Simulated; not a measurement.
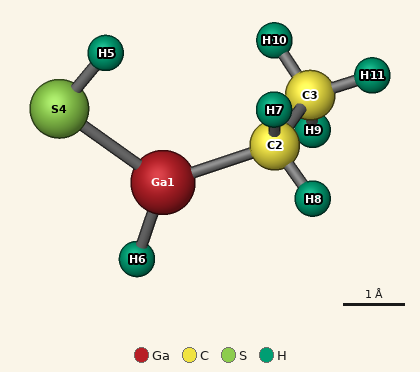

**Figure 1.** The starting structure (ball-and-stick view, seen at an oblique angle; atoms are numbered from 1 in the order of the input). Sticks mark near contacts. Bond lengths as drawn: C–C 1.53 Å, C–Ga 1.97 Å, C–H 1.09 Å, Ga–H 1.57 Å, Ga–S 2.21 Å and H–S 1.34 Å.

**C2H7GaS: nudged elastic band**

System: C2H7GaS.
Method: RKS PBE0-D4/def2-SVP.

Figures and captions count atoms from 1; the log counts them from 0 in places.

Input:
```yaml
crystal:
  periodic: [false, false, false]
  atoms:
    - {symbol: Ga, position_ang: [-0.503069, -0.064741, 1.419719]}
    - {symbol: C, position_ang: [0.420211, -0.673075, -0.213682]}
    - {symbol: C, position_ang: [-0.244414, -0.144613, -1.485411]}
    - {symbol: S, position_ang: [0.216036, 1.756362, 2.444056]}
    - {symbol: H, position_ang: [1.245413, 1.962168, 1.605854]}
    - {symbol: H, position_ang: [-1.770573, -0.699045, 2.084730]}
    - {symbol: H, position_ang: [1.463468, -0.349348, -0.165751]}
    - {symbol: H, position_ang: [0.427379, -1.767176, -0.218973]}
    - {symbol: H, position_ang: [-1.284758, -0.471109, -1.567303]}
    - {symbol: H, position_ang: [-0.243571, 0.948062, -1.521222]}
    - {symbol: H, position_ang: [0.273876, -0.497385, -2.381916]}
basis:
  gaussian: {orbitals: def2-SVP}
hamiltonian: {xc: pbe0, dispersion: d4}
neb:
  images: 5
  climbing: true
  max_iterations: 40
  initial_path: idpp
  final_atoms:
    - {symbol: Ga, position_ang: [-1.157705, 0.268904, 2.219298]}
    - {symbol: C, position_ang: [0.965839, -0.409663, -0.385674]}
    - {symbol: C, position_ang: [-0.127018, 0.096079, -1.310764]}
    - {symbol: S, position_ang: [-0.566287, 2.124688, 2.699204]}
    - {symbol: H, position_ang: [1.249012, 0.348194, 0.350336]}
    - {symbol: H, position_ang: [-1.638259, -1.147889, 1.883552]}
    - {symbol: H, position_ang: [1.868212, -0.669952, -0.943485]}
    - {symbol: H, position_ang: [0.655817, -1.311613, 0.151645]}
    - {symbol: H, position_ang: [-1.034526, 0.373683, -0.764636]}
    - {symbol: H, position_ang: [0.195729, 0.987185, -1.852690]}
    - {symbol: H, position_ang: [-0.410816, -0.659517, -2.046686]}
```

Launch command:
```bash
dft run in.yaml --threads 8 --pin off --events-out ev --progress --plain --max-ram 19148MiB
```

The program's output:
```
Functional definition: PBE0
  name "PBE0"
  cite "Adamo & Barone, J. Chem. Phys. 110, 6158 (1999) doi:10.1063/1.478522"
  cite "Perdew, Burke & Ernzerhof, Phys. Rev. Lett. 77, 3865 (1996) doi:10.1103/PhysRevLett.77.3865"
  parent pbe
  parameter a = 0.25
  parameter kappa = 0.804
  parameter beta = 0.06672455060314922
  exchange = (1 - a)*pbe_x(kappa = kappa, mu = beta*pi^2/3) + a*exact_x
  correlation = pbe_c(beta = beta)
1221 factors; integrals over basis functions are off by at most 3.9e-4 eV
mean field evaluation 1: about -65371.0329 eV, gradient 5.2e1 eV
mean field evaluation 2: about -65366.3539 eV, gradient 6.8e1 eV
mean field evaluation 4: about -65377.5126 eV, gradient 2.2e0 eV
mean field evaluation 8: about -65377.5371 eV, gradient 1.7e-1 eV
mean field evaluation 16: about -65377.5372 eV, gradient 3.5e-5 eV
mean field -65377.53720997 eV, -2402.5801779799 hartree, gradient 3.5e-5 eV, S^2 0.000000; 0 other end points of the search recorded, 0 dependent functions left out
the calculation of the forces begins
reference -65377.53723948 eV, -2402.5801790646 hartree; 33, 33 occupied and 80, 80 virtual orbitals, 1221 factors
1221 factors; integrals over basis functions are off by at most 1.0e-3 eV
mean field evaluation 32: about -65377.0837 eV, gradient 5.1e-5 eV
mean field -65377.08365509 eV, -2402.5635101456 hartree, gradient 5.1e-5 eV, S^2 0.000000; 0 other end points of the search recorded, 0 dependent functions left out
[... from here on the field's lines of each further geometry are left out, up to the last ...]
WARN: NEB end point (image 0): max|allowed force component| = 2.954e-1 eV/Å (the criterion of neb.relax_end_points is 1.000e-2). That is over neb.f_tol: it is no minimum, so the barrier can be far off. Relax it first
WARN: NEB end point (image 6): max|allowed force component| = 2.842e-1 eV/Å (the criterion of neb.relax_end_points is 1.000e-2). That is over neb.f_tol: it is no minimum, so the barrier can be far off. Relax it first
NEB iter   1: max|band force component| = 2.811e0 eV/Å  barrier→ = 4.9620 eV  barrier← = 4.4880 eV  Δτ_max = 0.2000 Å  (194 SCF iters)
NEB iter   2: max|band force component| = 2.614e0 eV/Å  barrier→ = 3.9155 eV  barrier← = 3.4415 eV  Δτ_max = 0.2000 Å  (153 SCF iters)
NEB iter   3: max|band force component| = 6.753e0 eV/Å  barrier→ = 2.7707 eV  barrier← = 2.2967 eV  Δτ_max = 0.1018 Å  (152 SCF iters)
NEB iter   4: max|band force component| = 1.495e0 eV/Å  barrier→ = 2.3453 eV  barrier← = 1.8713 eV  Δτ_max = 0.2000 Å  (148 SCF iters)
NEB iter   5: max|band force component| = 3.495e0 eV/Å  barrier→ = 2.1152 eV  barrier← = 1.6412 eV  Δτ_max = 0.1002 Å  (144 SCF iters)
NEB iter   6: max|band force component| = 7.381e-1 eV/Å  barrier→ = 2.1154 eV  barrier← = 1.6414 eV  Δτ_max = 0.1270 Å  (146 SCF iters)
NEB iter   7: max|band force component| = 3.781e-1 eV/Å  barrier→ = 2.0989 eV  barrier← = 1.6249 eV  CI = image 3  Δτ_max = 0.1557 Å  (146 SCF iters)
NEB iter   8: max|band force component| = 3.151e-1 eV/Å  barrier→ = 2.0543 eV  barrier← = 1.5803 eV  CI = image 3  Δτ_max = 0.0872 Å  (146 SCF iters)
NEB iter   9: max|band force component| = 1.323e-1 eV/Å  barrier→ = 2.0414 eV  barrier← = 1.5674 eV  CI = image 3  Δτ_max = 0.1654 Å  (144 SCF iters)
NEB iter  10: max|band force component| = 1.779e-1 eV/Å  barrier→ = 2.0320 eV  barrier← = 1.5580 eV  CI = image 3  Δτ_max = 0.0184 Å  (145 SCF iters)
NEB iter  11: max|band force component| = 7.667e-2 eV/Å  barrier→ = 2.0309 eV  barrier← = 1.5569 eV  CI = image 3  Δτ_max = 0.0261 Å  (143 SCF iters)
the calculation of the forces begins
reference -65377.09443459 eV, -2402.5639062851 hartree; 33, 33 occupied and 80, 80 virtual orbitals, 1221 factors
these checks for a lower state are left out or cut short: stability, starts, cluster_reference, orbital_swaps, neighbouring_geometries, increment
1221 factors; integrals over basis functions are off by at most 1.1e-3 eV
mean field evaluation 832: about -65377.0909 eV, gradient 2.8e-6 eV
mean field -65377.09092636 eV, -2402.5637773598 hartree, gradient 2.8e-6 eV, S^2 0.000000; 0 other end points of the search recorded, 0 dependent functions left out
the calculation of the forces begins
reference -65377.09095726 eV, -2402.5637784955 hartree; 33, 33 occupied and 80, 80 virtual orbitals, 1221 factors
NEB iter  12: max|band force component| = 2.735e-2 eV/Å  barrier→ = 2.0304 eV  barrier← = 1.5564 eV  CI = image 3  CI's point: of a kind that is not told: the force calls were inconclusive, a negative curvature could not be distinguished from the path's own, the only one lies far off the path, or fixed occupations may fill a level only in part  Δτ_max = 0.0000 Å  (995 SCF iters)
```

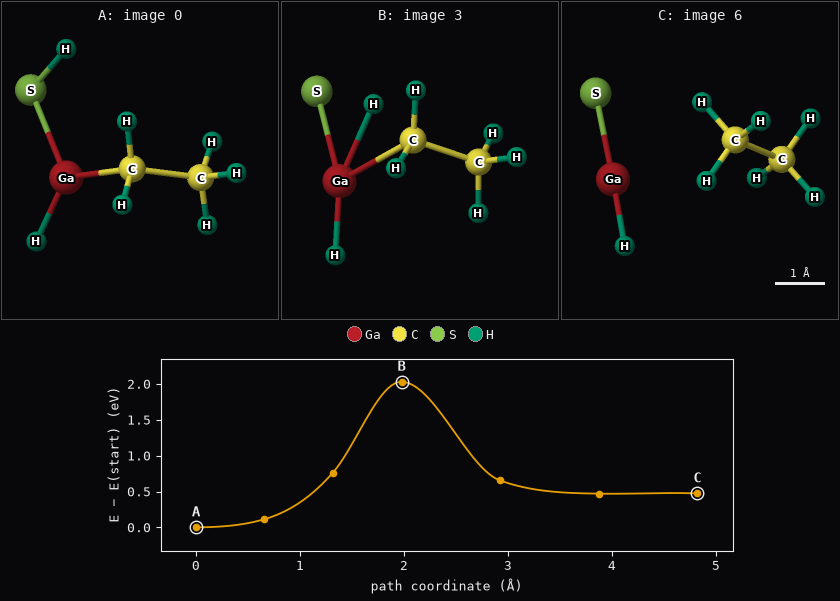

**Figure 2.** Images of the last band (counted from 0; ball-and-stick, seen at a tilt) above the energy along the path; the line is a cubic interpolation that uses the forces. The highest image is number 3, 2.030 eV above the start and 1.556 eV above the end (the climbing image); the end lies 0.474 eV above the start. The path is 4.82 Å long. The band converged in 12 iterations. The end points carry forces over 0.1 eV/Å, so they aren't fully relaxed minima and the barriers are approximate.

```
Total energy: -65375.70241106 eV, -2402.5127503636 hartree
Atom 0 at    -0.851178    -0.141691     1.569479 Å, force    -0.006834     0.012568    -0.008480 eV/Å
Atom 1 at     0.621344    -0.282798    -0.042175 Å, force    -0.000441     0.012054    -0.000638 eV/Å
Atom 2 at    -0.081639     0.088897    -1.342428 Å, force     0.001037    -0.009179     0.013967 eV/Å
Atom 3 at     0.020114     1.597647     2.392882 Å, force    -0.001919    -0.001011     0.017690 eV/Å
Atom 4 at     0.610107     0.719905     1.001273 Å, force    -0.000527    -0.019852    -0.028790 eV/Å
Atom 5 at    -1.911781    -1.264711     1.444051 Å, force     0.007896     0.002615     0.001671 eV/Å
Atom 6 at     1.668058     0.078188    -0.047744 Å, force    -0.000271     0.010586     0.005707 eV/Å
Atom 7 at     0.739863    -1.375160     0.091413 Å, force    -0.002758    -0.004715    -0.003518 eV/Å
Atom 8 at    -1.093184    -0.345306    -1.407968 Å, force     0.001510    -0.000948     0.001116 eV/Å
Atom 9 at    -0.193507     1.181404    -1.427996 Å, force     0.003821    -0.001940     0.002761 eV/Å
Atom 10 at     0.471801    -0.256275    -2.230686 Å, force    -0.001514    -0.000179    -0.001485 eV/Å
Dipole moment:    -0.049937    -0.569147    -0.500177 e Å
```

The last band as extended XYZ (Å, eV, eV/Å):
```
11
Properties=species:S:1:pos:R:3:forces:R:3 image=0 energy=-65377.73282
Ga   -0.5031   -0.0647    1.4197   -0.0053  -0.0404   0.0023
C     0.4202   -0.6731   -0.2137   -0.2827   0.1990   0.0041
C    -0.2444   -0.1446   -1.4854    0.1340  -0.1091   0.2477
S     0.2160    1.7564    2.4441   -0.1566  -0.0057   0.1461
H     1.2454    1.9622    1.6059    0.1745   0.0432  -0.1294
H    -1.7706   -0.6990    2.0847   -0.0125  -0.0033   0.0087
H     1.4635   -0.3493   -0.1658    0.2954   0.0798   0.0207
H     0.4274   -1.7672   -0.2190    0.0123  -0.2943   0.0156
H    -1.2848   -0.4711   -1.5673   -0.2804  -0.0787  -0.0383
H    -0.2436    0.9481   -1.5212   -0.0050   0.2930  -0.0280
H     0.2739   -0.4974   -2.3819    0.1263  -0.0836  -0.2495
11
Properties=species:S:1:pos:R:3:forces:R:3 image=1 energy=-65377.61833
Ga   -0.6179   -0.1660    1.4232    0.0185  -0.0302  -0.0348
C     0.4879   -0.5853   -0.1490   -0.0038  -0.0902  -0.0540
C    -0.1975   -0.0624   -1.4114   -0.0164  -0.0289  -0.0434
S     0.1602    1.6795    2.3459   -0.0822  -0.0232   0.0587
H     1.1035    1.5888    1.3823    0.1345   0.3009   0.1611
H    -1.9193   -0.8962    1.8852    0.0053   0.0596   0.1042
H     1.4854   -0.1261   -0.0314   -0.0508  -0.0554   0.0242
H     0.6499   -1.6724   -0.1992   -0.0154  -0.0893  -0.1162
H    -1.2457   -0.3980   -1.4774   -0.0021  -0.0286  -0.0773
H    -0.2148    1.0399   -1.4386    0.0005  -0.0276   0.0166
H     0.3083   -0.4017   -2.3294    0.0120   0.0131  -0.0389
11
Properties=species:S:1:pos:R:3:forces:R:3 image=2 energy=-65376.96790
Ga   -0.7152   -0.1758    1.4532    0.1793  -0.2758  -0.3985
C     0.5438   -0.4417   -0.0818   -0.1886  -0.3433  -0.0792
C    -0.1439    0.0174   -1.3641   -0.0412  -0.1162  -0.0887
S     0.1542    1.6357    2.3157   -0.0348  -0.0660  -0.0591
H     0.8366    1.1572    1.2198    0.4223   1.1376   0.6995
H    -1.9458   -1.1082    1.6440   -0.1231   0.1146   0.2439
H     1.5564    0.0112   -0.0146   -0.2831  -0.0101   0.2670
H     0.7234   -1.5230   -0.0576    0.0860  -0.3377  -0.4348
H    -1.1798   -0.3556   -1.4121   -0.0468  -0.0294  -0.1479
H    -0.2026    1.1181   -1.4321    0.0308  -0.0755   0.0753
H     0.3729   -0.3352   -2.2703   -0.0009   0.0018  -0.0776
11
Properties=species:S:1:pos:R:3:forces:R:3 image=3 energy=-65375.70238
Ga   -0.8512   -0.1417    1.5695   -0.0068   0.0126  -0.0085
C     0.6213   -0.2828   -0.0422   -0.0004   0.0121  -0.0006
C    -0.0816    0.0889   -1.3424    0.0010  -0.0092   0.0140
S     0.0201    1.5976    2.3929   -0.0019  -0.0010   0.0177
H     0.6101    0.7199    1.0013   -0.0005  -0.0199  -0.0288
H    -1.9118   -1.2647    1.4441    0.0079   0.0026   0.0017
H     1.6681    0.0782   -0.0477   -0.0003   0.0106   0.0057
H     0.7399   -1.3752    0.0914   -0.0028  -0.0047  -0.0035
H    -1.0932   -0.3453   -1.4080    0.0015  -0.0009   0.0011
H    -0.1935    1.1814   -1.4280    0.0038  -0.0019   0.0028
H     0.4718   -0.2563   -2.2307   -0.0015  -0.0002  -0.0015
11
Properties=species:S:1:pos:R:3:forces:R:3 image=4 energy=-65377.07851
Ga   -1.2041   -0.0716    1.8938   -0.1831   0.0868   0.2396
C     0.8344   -0.2074   -0.1302    0.1273   0.0442  -0.0536
C     0.0275    0.1367   -1.3700    0.0345   0.0022  -0.0300
S    -0.4939    1.6005    2.7829   -0.2092   0.0354   0.2182
H     0.5543    0.4173    0.7440    0.0174  -0.1956  -0.1949
H    -1.8560   -1.3365    1.3018    0.0502   0.0305  -0.0102
H     1.8961    0.0538   -0.2336    0.1508  -0.0553  -0.1776
H     0.7923   -1.2800    0.1238    0.0001   0.0455   0.0253
H    -0.9773   -0.3183   -1.3665    0.0190   0.0182   0.0640
H    -0.1074    1.2244   -1.4668    0.0359   0.0078  -0.0356
H     0.5342   -0.2188   -2.2791   -0.0429  -0.0197  -0.0452
11
Properties=species:S:1:pos:R:3:forces:R:3 image=5 energy=-65377.26219
Ga   -1.5412   -0.1365    1.9973   -0.0078   0.0023   0.0067
C     1.0149   -0.1842   -0.1958    0.0059   0.0061   0.0007
C     0.1229    0.1847   -1.3688    0.0044  -0.0019  -0.0030
S    -1.1614    1.5511    3.0232   -0.0166  -0.0024   0.0073
H     0.7623    0.3968    0.7091    0.0113  -0.0041  -0.0058
H    -1.8697   -1.4345    1.2415   -0.0006   0.0012   0.0011
H     2.0736    0.0309   -0.4071    0.0033  -0.0013  -0.0090
H     0.9471   -1.2560    0.0519    0.0044  -0.0010  -0.0021
H    -0.9330   -0.0760   -1.1861   -0.0022   0.0070   0.0081
H     0.1583    1.2646   -1.5779    0.0070  -0.0005  -0.0040
H     0.4261   -0.3409   -2.2872   -0.0093  -0.0053  -0.0001
11
Properties=species:S:1:pos:R:3:forces:R:3 image=6 energy=-65377.25882
Ga   -1.6765   -0.3661    1.8421   -0.0021  -0.0420  -0.0295
C     1.0950   -0.1519   -0.1650   -0.1800   0.0864  -0.2122
C     0.1665    0.3193   -1.2704    0.1773  -0.0997   0.2180
S    -1.6361    1.4395    2.7151    0.0037   0.1000   0.0562
H     1.0241    0.4903    0.7175   -0.0133   0.1611   0.2416
H    -1.7420   -1.7556    1.1970   -0.0063  -0.0571  -0.0238
H     2.1376   -0.1380   -0.4906    0.2842  -0.0023  -0.0732
H     0.8731   -1.1798    0.1392   -0.0456  -0.2642   0.0948
H    -0.8820    0.3234   -0.9550   -0.2782  -0.0001   0.0732
H     0.4040    1.3398   -1.5770    0.0530   0.2766  -0.0979
H     0.2363   -0.3209   -2.1526    0.0072  -0.1587  -0.2473
```

Key numbers:

- outcome: converged
- barrier, forward: 2.030 eV
- barrier, backward: 1.556 eV
- dipole moment (one image of the band): 3.65 D
- hardware: 8 threads of Intel Xeon @ 2.50GHz, 31 GiB of memory available, shared host
- wall time: 2.3 min (CPU time 15 min)
- peak memory: 0.5 GiB
